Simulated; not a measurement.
**Geometry relaxation of SiC₂₀ (part 1 of 4)**

- system: SiC₂₀ (slab, 21 atoms in the cell)
- method: DFT PBE, scalar-relativistic, plane waves, PAW, PAW set soft_1, spin-polarised

The structure derives from an entry of the Crystallography Open Database. The input holds or restrains some coordinates. Forces given for the steps count only the free coordinates. Figures and captions count atoms from 1; the log counts them from 0 in places.

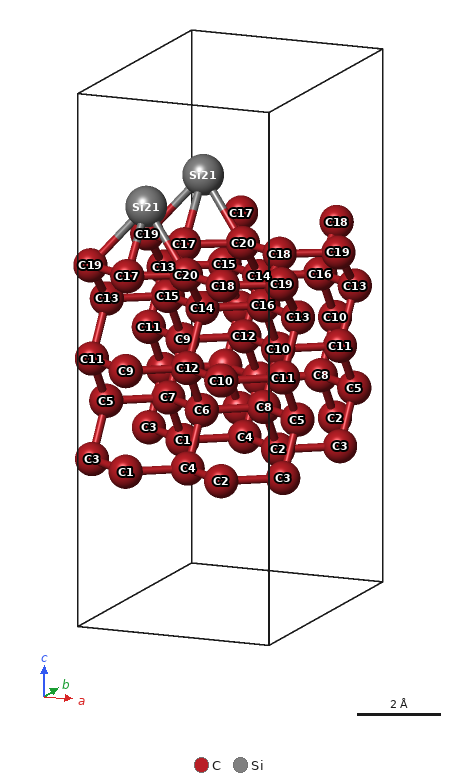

Fig. 1: The input geometry (ball-and-stick view of the 1 × 2 repeat of the cell, with the vacuum cut short, seen slightly off an axis; atoms are numbered from 1 in the order of the input). An atom can appear more than once, as a periodic image.

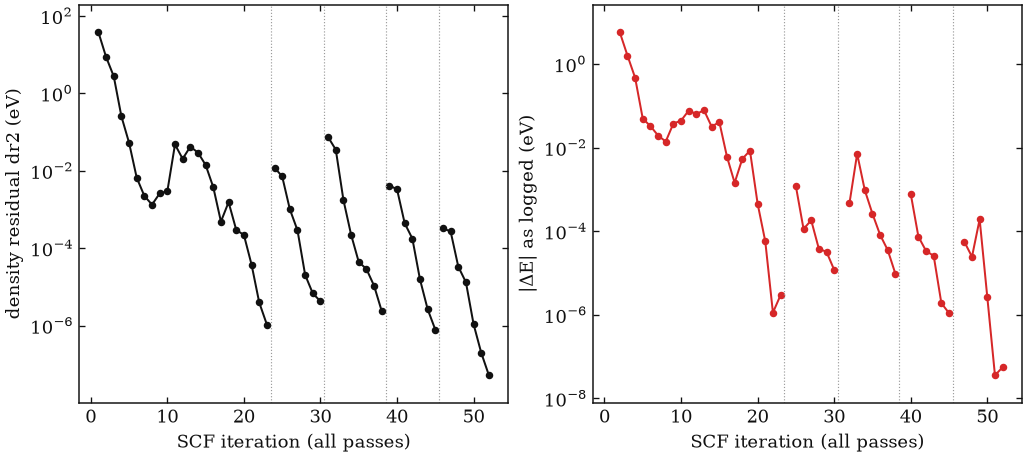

Fig. 2: Convergence of the self-consistent field: density residual dr2 and size of the energy change against the SCF iteration. The dotted lines part the SCF passes of the relaxation: geometry steps, rejected trials and re-solves on a re-selected basis. The 5 passes take 7 to 23 iterations each, 52 in all.

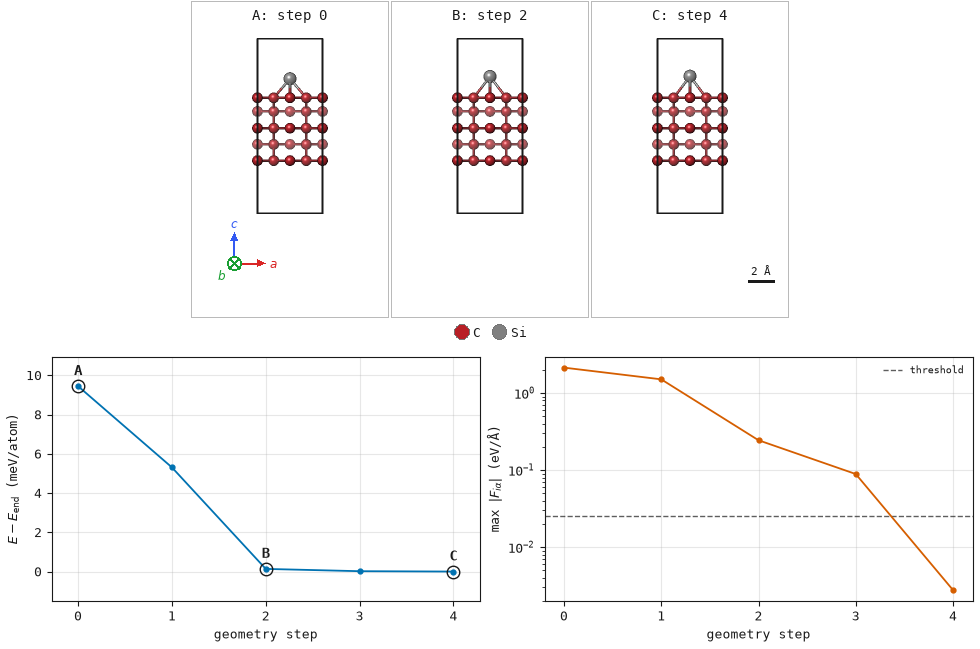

Fig. 3: Frames of the restrained relaxation (ball-and-stick view of the cell of the calculation, with the vacuum cut short (origin shifted), along the b axis) above the curves, on which the letters mark them (the first geometry is step 0 here and step 1 in the log).

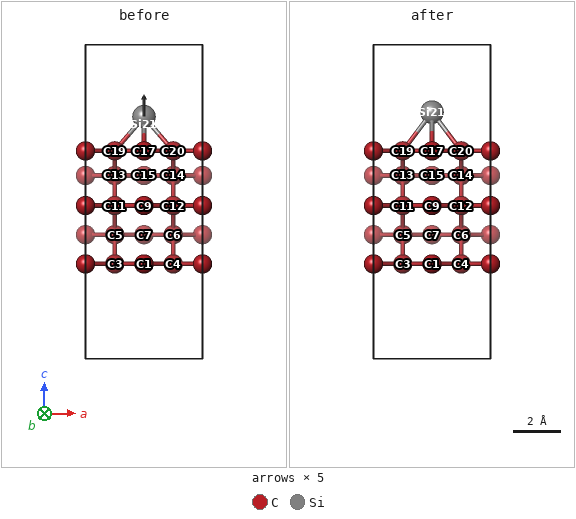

Fig. 4: Before (left) and after (right) the restrained relaxation, at one scale (ball-and-stick view of the cell of the calculation, with the vacuum cut short (origin shifted), along the b axis). The black arrows give the displacements, magnified 5 times. Si21 moves most: 0.20 Å. C stays in place. The cell doesn't change. Distances before and after: C17–Si21 1.897 → 2.053 Å, C19–Si21 2.009 → 2.157 Å. Among the angles that change: C19–Si21–C20 77.9° → 71.7°, C18–C19–Si21 132.3° → 128.8°, C15–C17–Si21 174.7° → 171.2°. After 4 geometry steps the energy has fallen by 9.4 meV per atom. The largest force component goes from 2.1 to 0.0028 eV/Å. (Atoms are counted from 1 in the order of the input.)

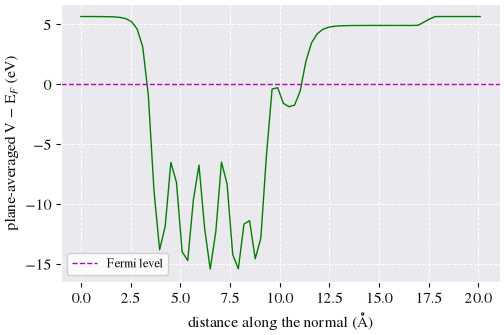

Fig. 5: Plane average of the electrostatic potential energy of an electron across the cell, from the Fermi level. The vacuum level lies 4.90 eV above the Fermi level on the upper side and 5.64 eV on the lower.

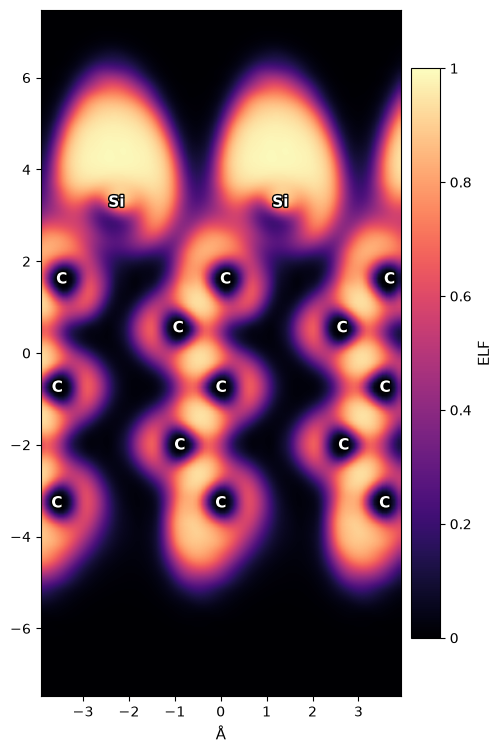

Fig. 6: ELF on the (100) plane of the calculation cell, a cut from vacuum to vacuum. The section cuts through C and Si sites. Si–C (2.05 Å): the ELF peaks at about 0.60 between the atoms. C–C (1.48 Å): the ELF peaks at about 0.95 between the atoms, which marks a covalent bond. C–C (1.55 Å): the ELF peaks at about 0.95 between the atoms (a covalent bond). Core electrons are frozen (PAW), so the fields are smoothed inside the atomic spheres.

The input and output of the run follow.

**The input**
```yaml
crystal:
  lattice:
    - [5.0509324483, 0.0, 0.0]
    - [0.0, 3.5715485855, 0.0]
    - [0.0, 0.0, 20.3790411838]
  atoms:
    - { symbol: C, position: [0.25, 0.0, 0.1962800882] }
    - { symbol: C, position: [0.75, 0.0, 0.1962800882] }
    - { symbol: C, position: [0.0, 0.25, 0.1962800882] }
    - { symbol: C, position: [0.5, 0.25, 0.1962800882] }
    - { symbol: C, position: [0.0, 0.5, 0.2582424298] }
    - { symbol: C, position: [0.5, 0.5, 0.2582424298] }
    - { symbol: C, position: [0.25, 0.75, 0.2582424298] }
    - { symbol: C, position: [0.75, 0.75, 0.2582424298] }
    - { symbol: C, position: [0.25, 0.0024640196, 0.3199149154] }
    - { symbol: C, position: [0.75, 0.0024640196, 0.3199149154] }
    - { symbol: C, position: [0.0, 0.2475359804, 0.3199149154] }
    - { symbol: C, position: [0.5, 0.2475359804, 0.3199149154] }
    - { symbol: C, position: [0.0, 0.5097084332, 0.3835991953] }
    - { symbol: C, position: [0.5, 0.5097084332, 0.3835991953] }
    - { symbol: C, position: [0.25, 0.7402915668, 0.3835991953] }
    - { symbol: C, position: [0.75, 0.7402915668, 0.3835991953] }
    - { symbol: C, position: [0.25, 0.029493191, 0.4356947466] }
    - { symbol: C, position: [0.75, 0.029493191, 0.4356947466] }
    - { symbol: C, position: [0.0, 0.220506809, 0.4356947466] }
    - { symbol: C, position: [0.5, 0.220506809, 0.4356947466] }
    - { symbol: Si, position: [0.25, 0.3628265243, 0.5081790189], spin: 2.0 }
basis:
  ecutwfc: 420
kpoints:
  mp_grid: { grid: [5, 8, 1] }
hamiltonian:
  xc: pbe
  pseudopotentials: { kind: paw, paw: { folder: soft_1 } }
scf:
  occupations: { method: gaussian, width: 0.05 }
output:
  forces: true
  eigenvalues: true
  populations: true
  write_density: true
  write_potential: true
  elf: true
  volumetric_format: npy
magnetization:
  spin_polarized: true
relax:
  adjacent_minimum: "off"
  f_tol: 0.025
  max_steps: 16
  constraints:
    - { sites: [0, 1, 2, 3, 4, 5, 6, 7, 8, 9, 10, 11, 12, 13, 14, 15, 16, 17, 18, 19] }
    - { sites: [20], fix: xy }
efield:
  axis: 3
  dipole_correction: true
  ramp_width: 0.04
```

Command:
```bash
dft run input.yaml --threads 2 --pin off --max-ram 6144MiB --backend cpu --events-out ev --progress --plain --runs-dir out
```

**Log**
```
Engine: dft, x86_64-unknown-linux-gnu
Pseudopotentials: kind: paw
Pseudopotential: C, paw, valence charge 4, recommended cutoff 420 eV (normal), [file]
Pseudopotential: Si, paw, valence charge 4, recommended cutoff 420 eV (normal), [file]
Functional definition: PBE
  parameter kappa = 0.804
  parameter beta = 0.06672455060314922
  exchange = pbe_x(kappa = kappa, mu = beta*pi^2/3)
  correlation = pbe_c(beta = beta)
Crystal: 21 atoms, lattice volume = 367.631 Å³
Basis set: ecut = 420 eV, 7175 PW (Γ), exchange–correlation on 72×48×288 points (8 copies of the dense FFT grid, shifted against one another)
Bands: 64, of which v1, the nominal top of the filled ones, is band 42 counted from 1 (41 counted from 0)
Symmetry: 2 space group operations
k-points: 15 of 40 (time reversal used)
Non-local potential: C, projectors of the file, l = 0: 2, l = 1: 2, l = 2: 1
Non-local potential: Si, projectors of the file, l = 0: 2, l = 1: 2, l = 2: 1
PAW form: soft (Blöchl's): semilocal exchange-correlation on the pseudo side does not see the compensation charge
PAW one-centre angular grid: C, 110 points (default); XC on 64 Gauss nodes
PAW one-centre angular grid: Si, 110 points (default); XC on 64 Gauss nodes
Initial density: superposition of atomic densities (neutral atoms: chi_scale 0, normalization atom)
Starting moments: Σ|m| = 2 μB on 1 of 21 sites
Initial wavefunctions: pseudopotential atomic-orbital guess
Functional: x = pbe(κ = 0.804, μ = 0.2195149727645171), c = pbe(β = 0.06672455060314922)
```

The PBE relaxation behind this (21 atoms in its input) needed 81 s (wall time) on 2 threads of AMD EPYC 9R45 (Zen 5), with a peak memory of 1 GiB. The host was shared, and the program was a development build.
